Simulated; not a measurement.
# Sr: a listed cell, distorted in several ways

A set of self-consistent runs on Sr under further strains and shifts, swapped elements, other functionals, to map its energy surface near the listed cell.

The COD cell was measured well above room temperature, so it is larger than a cold one.

Computed with an electronic-structure code (DFT PBEsol, scalar-relativistic, plane waves, PAW, unless a step's input says otherwise).

1 further run of the same task is left out (set aside as unsound or not needed).

## (1) The structure to begin with

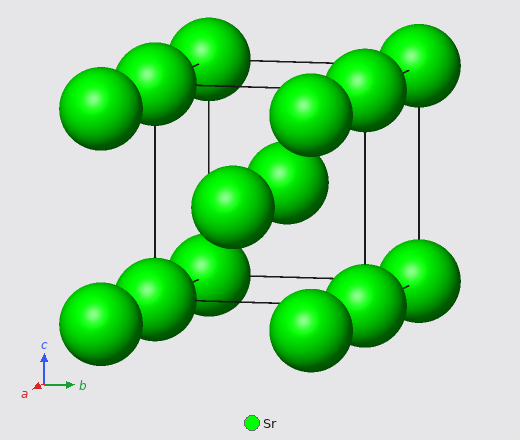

The starting structure, seen slightly off an axis (strontium green). 2×1×1 cells are drawn. Atoms on the faces are drawn again on the opposite ones. The cell drawn here is the conventional one.

Structure file:

```cif
data_structure
_symmetry_space_group_name_H-M 'Im-3m'
_symmetry_Int_Tables_number 229
_cell_length_a 4.8500
_cell_length_b 4.8500
_cell_length_c 4.8500
_cell_angle_alpha 90.000
_cell_angle_beta 90.000
_cell_angle_gamma 90.000
_cell_volume 114.08
loop_
_atom_site_label
_atom_site_type_symbol
_atom_site_symmetry_multiplicity
_atom_site_Wyckoff_symbol
_atom_site_fract_x
_atom_site_fract_y
_atom_site_fract_z
_atom_site_occupancy
Sr1 Sr 2 a 0.00000 0.00000 0.00000 1
```

The structure comes from the Crystallography Open Database.

## (2) Another functional, on a distorted cell: r2SCAN

What differs from the listed cell: strain xx, yy, zz, yz, xz, xy = +4.2, +4.2, +4.2, +0.0, +0.0, +0.0 %.

Input file input.yaml:

```yaml
crystal:
  lattice:
    - [-2.52782, 2.52782, 2.52782]
    - [2.52782, -2.52782, 2.52782]
    - [2.52782, 2.52782, -2.52782]
  atoms:
    - { symbol: Sr, position: [0.0, 0.0, 0.0] }
basis:
  ecutwfc: 500
kpoints:
  mp_grid: { grid: [12, 12, 12] }
hamiltonian:
  xc: r2scan
scf:
  occupations: { method: gaussian, width: 0.1 }
output:
  forces: true
  stress: true
  eigenvalues: true
```

Command:

```console
dft run input.yaml --threads 1 --pin off --max-ram 1331MiB --backend cpu --events-out ev --progress --plain --runs-dir out
```

Output, cut to the lines that bear on the results:

```text
Warning: RAYON_NUM_THREADS=1 ignored (pool sized by the plan → 1); use --threads N
[...]
Pseudopotentials: kind: paw
Pseudopotential: Sr, paw, valence charge 10, recommended cutoff 500 eV (meta_gga), Sr.paw
Functional definition: r2SCAN
[...]
Crystal: 1 atoms, lattice volume = 64.610 Å³
Basis set: ecut = 500 eV, 1601 PW (Γ), exchange–correlation on 128×128×128 points (64 copies of the dense FFT grid, shifted against one another)
Bands: 9, of which v1, the nominal top of the filled ones, is band 5 counted from 1 (4 counted from 0)
Symmetry: 48 space group operations
Space group: Im-3m (ITA 229), of the structure as read, at distance tolerance 4.0e-5 Å
k-points: 72 of 1728
[...]
SCF iter   1: F=—  HF=-3555.049089 eV  |F-HF|=—  |Δ(HF+E_count)|=         —  Δρ=2.08e-3  dr2=3.27e-3  dr2_τ=1.90e-3  ethr=1.77e-3  ⟨swp⟩=6.8  Hψ=5973  notcnv=0
[...]
SCF iter   7: F=-3555.067644 eV  HF=-3555.067644 eV  |F-HF|=1.37e-10  |Δ(HF+E_count)|=   8.74e-8  Δρ=1.19e-6  dr2=4.17e-10  dr2_τ=3.52e-10  ethr=1.00e-9  ⟨swp⟩=7.0  Hψ=3610  notcnv=0
[...]
SCF converged after 7 iterations
Free energy (F): -3555.067644 eV
[...]
E sigma→0 (E₀):  -3555.062930 eV
Entropy (-TS):   -0.009427 eV (-9.427 meV/atom)
Fermi energy:    4.073299 eV
[...]
--- Forces (eV/Å), atoms counted from 1 ---
  atom   1  Sr    -0.00000000    -0.00000000    -0.00000000
[...]
--- Stress (GPa, compression-positive) ---
       -1.266519       0.000000       0.000000
        0.000000      -1.266519      -0.000000
       -0.000000       0.000000      -1.266519
  P = ⅓ Tr σ = -1.2665 GPa (-12.665 kbar)
--- Band table (eV; the first three rows and the last of 72) ---
  k-point 0: bands = ["-34.2380", "-15.5122", "-15.5122", "-15.5122", "0.4608", "6.6004", "6.6004", "6.6004", "7.8033"]
[...]
```

Wall time 12 s (1 thread of an x86-64 CPU, shared host); peak memory 0.49 GiB.

## (3) Substitution of an element, cell strained: Sr → Mg, first probe

Against the listed cell: Mg takes all sites of Sr, and lengths are scaled by 0.834 as a first guess of the size; strain xx, yy, zz, yz, xz, xy = +4.6, +4.6, +4.6, +0.0, +0.0, +0.0 %.

Input file input.yaml:

```yaml
crystal:
  lattice:
    - [-2.1148498123, 2.1148498123, 2.1148498123]
    - [2.1148498123, -2.1148498123, 2.1148498123]
    - [2.1148498123, 2.1148498123, -2.1148498123]
  atoms:
    - { symbol: Mg, position: [0.0, 0.0, 0.0] }
basis:
  ecutwfc: 420
kpoints:
  mp_grid: { grid: [6, 6, 6] }
hamiltonian:
  xc: pbesol
scf:
  occupations: { method: gaussian, width: 0.1 }
output:
  forces: true
  stress: true
  eigenvalues: true
```

Command:

```console
dft run input.yaml --threads 1 --pin off --max-ram 1331MiB --backend cpu --events-out ev --progress --plain --runs-dir out
```

Output, cut to the lines that bear on the results:

```text
Warning: RAYON_NUM_THREADS=1 ignored (pool sized by the plan → 1); use --threads N
[...]
[... 1 set-up line as earlier in the session ...]
Pseudopotential: Mg, paw, valence charge 10, recommended cutoff 420 eV (normal), Mg.paw
Functional definition: PBEsol
[...]
Crystal: 1 atoms, lattice volume = 37.835 Å³
Basis set: ecut = 420 eV, 683 PW (Γ), exchange–correlation on 50×50×50 points (8 copies of the dense FFT grid, shifted against one another)
Bands: 9, of which v1, the nominal top of the filled ones, is band 5 counted from 1 (4 counted from 0)
[... 1 set-up line as earlier in the session ...]
Space group: Im-3m (ITA 229), of the structure as read, at distance tolerance 3.4e-5 Å
k-points: 16 of 216
[...]
SCF iter   1: F=—  HF=-1911.555161 eV  |F-HF|=—  |Δ(HF+E_count)|=         —  Δρ=1.15e-3  dr2=2.79e-4  ethr=1.77e-3  ⟨swp⟩=5.5  Hψ=998  notcnv=0
[...]
SCF iter   6: F=-1911.554857 eV  HF=-1911.554857 eV  |F-HF|=8.30e-11  |Δ(HF+E_count)|=   6.57e-9  Δρ=5.09e-7  dr2=8.04e-11  ethr=1.03e-10  ⟨swp⟩=2.1  Hψ=463  notcnv=0
[...]
SCF converged after 6 iterations
Free energy (F): -1911.554857 eV
[...]
E sigma→0 (E₀):  -1911.553498 eV
Entropy (-TS):   -0.002718 eV (-2.718 meV/atom)
Fermi energy:    2.365188 eV
[...]
--- Forces (eV/Å), atoms counted from 1 ---
  atom   1  Mg     0.00000000     0.00000000    -0.00000000
[...]
--- Stress (GPa, compression-positive) ---
       -6.057781      -0.000000      -0.000000
       -0.000000      -6.057781      -0.000000
       -0.000000       0.000000      -6.057781
  P = ⅓ Tr σ = -6.0578 GPa (-60.578 kbar)
--- Band table (eV; the first three rows and the last of 16) ---
  k-point 0: bands = ["-74.0576", "-40.9968", "-40.9968", "-40.9968", "-2.7451", "12.0052", "12.0052", "12.0052", "12.3839"]
[...]
```

Wall time 1.2 s (1 thread of an x86-64 CPU, shared host); peak memory 0.27 GiB.

## (4) Substitution of an element, cell strained: Sr → Mg

input.yaml, as its differences from that of step 3:

```diff
@@ -10,3 +10,3 @@
 kpoints:
-  mp_grid: { grid: [6, 6, 6] }
+  mp_grid: { grid: [14, 14, 14] }
 hamiltonian:
@@ -19 +19,2 @@
   eigenvalues: true
+  populations: true
```

Command:

```console
dft run input.yaml --threads 1 --pin off --max-ram 1331MiB --backend cpu --events-out ev --progress --plain --runs-dir out
```

Output, cut to the lines that bear on the results:

```text
Warning: RAYON_NUM_THREADS=1 ignored (pool sized by the plan → 1); use --threads N
[...]
[... 3 set-up lines as earlier in the session ...]
[...]
Crystal: 1 atoms, lattice volume = 37.835 Å³
Basis set: ecut = 420 eV, 683 PW (Γ), exchange–correlation on 50×50×50 points (8 copies of the dense FFT grid, shifted against one another)
Bands: 9, of which v1, the nominal top of the filled ones, is band 5 counted from 1 (4 counted from 0)
[... 2 set-up lines as earlier in the session ...]
k-points: 104 of 2744
[...]
SCF iter   1: F=—  HF=-1911.548337 eV  |F-HF|=—  |Δ(HF+E_count)|=         —  Δρ=1.18e-3  dr2=3.26e-4  ethr=1.77e-3  ⟨swp⟩=5.5  Hψ=6503  notcnv=0
[...]
SCF iter   6: F=-1911.548010 eV  HF=-1911.548010 eV  |F-HF|=3.22e-8  |Δ(HF+E_count)|=   1.33e-7  Δρ=8.53e-6  dr2=2.98e-8  ethr=1.00e-9  ⟨swp⟩=5.0  Hψ=4093  notcnv=0
[...]
SCF converged after 6 iterations
Free energy (F): -1911.548010 eV
[...]
E sigma→0 (E₀):  -1911.546473 eV
Entropy (-TS):   -0.003074 eV (-3.074 meV/atom)
Fermi energy:    2.290172 eV
[...]
--- Forces (eV/Å), atoms counted from 1 ---
  atom   1  Mg    -0.00000000     0.00000000     0.00000000
[...]
--- Stress (GPa, compression-positive) ---
       -6.085667      -0.000000       0.000000
       -0.000000      -6.085667      -0.000000
        0.000000      -0.000000      -6.085667
  P = ⅓ Tr σ = -6.0857 GPa (-60.857 kbar)
--- Band table (eV; the first three rows and the last of 104) ---
  k-point 0: bands = ["-74.0621", "-41.0013", "-41.0013", "-41.0013", "-2.7454", "12.0046", "12.0046", "12.0046", "12.3836"]
[...]
--- Löwdin populations: 1 site ---
  site symbol       q [e]
     0     Mg      9.5853
  spilling = 0.041470 (of n_electrons = 10.000000)
```

Wall time 4.8 s (1 thread of an x86-64 CPU, shared host); peak memory 0.32 GiB.

By site:

```tsv
atom	Löwdin electrons
Mg1	9.59
```

The Löwdin counts miss 0.41 of the 10 electrons, which the atomic orbitals do not span, so they are no charges.

## (5) Functional and cell changed: PBE

What differs from the listed cell: strain xx, yy, zz, yz, xz, xy = +4.5, +4.5, +4.5, +0.0, +0.0, +0.0 %.

Input file input.yaml:

```yaml
crystal:
  lattice:
    - [-2.53385825, 2.53385825, 2.53385825]
    - [2.53385825, -2.53385825, 2.53385825]
    - [2.53385825, 2.53385825, -2.53385825]
  atoms:
    - { symbol: Sr, position: [0.0, 0.0, 0.0] }
basis:
  ecutwfc: 420
kpoints:
  mp_grid: { grid: [12, 12, 12] }
hamiltonian:
  xc: pbe
scf:
  occupations: { method: gaussian, width: 0.1 }
output:
  forces: true
  stress: true
  eigenvalues: true
```

Command:

```console
dft run input.yaml --threads 1 --pin off --max-ram 1331MiB --backend cpu --events-out ev --progress --plain --runs-dir out
```

Output, cut to the lines that bear on the results:

```text
Warning: RAYON_NUM_THREADS=1 ignored (pool sized by the plan → 1); use --threads N
[...]
[... 1 set-up line as earlier in the session ...]
Pseudopotential: Sr, paw, valence charge 10, recommended cutoff 420 eV (normal), Sr.paw
Functional definition: PBE
[...]
Crystal: 1 atoms, lattice volume = 65.074 Å³
Basis set: ecut = 420 eV, 1253 PW (Γ), exchange–correlation on 60×60×60 points (8 copies of the dense FFT grid, shifted against one another)
Bands: 9, of which v1, the nominal top of the filled ones, is band 5 counted from 1 (4 counted from 0)
[... 2 set-up lines as earlier in the session ...]
k-points: 72 of 1728
[...]
SCF iter   1: F=—  HF=-3544.153619 eV  |F-HF|=—  |Δ(HF+E_count)|=         —  Δρ=6.30e-4  dr2=1.04e-4  ethr=1.77e-3  ⟨swp⟩=7.0  Hψ=5721  notcnv=0
[...]
SCF iter   6: F=-3544.154352 eV  HF=-3544.154352 eV  |F-HF|=2.55e-11  |Δ(HF+E_count)|=   1.83e-8  Δρ=1.42e-6  dr2=6.25e-10  ethr=1.43e-10  ⟨swp⟩=3.6  Hψ=3100  notcnv=0
[...]
SCF converged after 6 iterations
Free energy (F): -3544.154352 eV
[...]
E sigma→0 (E₀):  -3544.149638 eV
Entropy (-TS):   -0.009428 eV (-9.428 meV/atom)
Fermi energy:    4.025839 eV
[...]
--- Forces (eV/Å), atoms counted from 1 ---
  atom   1  Sr     0.00000000    -0.00000000     0.00000000
[...]
--- Stress (GPa, compression-positive) ---
       -1.542511      -0.000000       0.000000
       -0.000000      -1.542511      -0.000000
       -0.000000      -0.000000      -1.542511
  P = ⅓ Tr σ = -1.5425 GPa (-15.425 kbar)
--- Band table (eV; the first three rows and the last of 72) ---
  k-point 0: bands = ["-32.9420", "-14.8476", "-14.8476", "-14.8476", "0.6143", "6.1654", "6.1654", "6.1654", "7.3049"]
[...]
```

Run time: 4.1 s. Hardware: 1 thread of an x86-64 CPU, shared host; peak memory 0.34 GiB.

(Continued in part 2 of 2.)
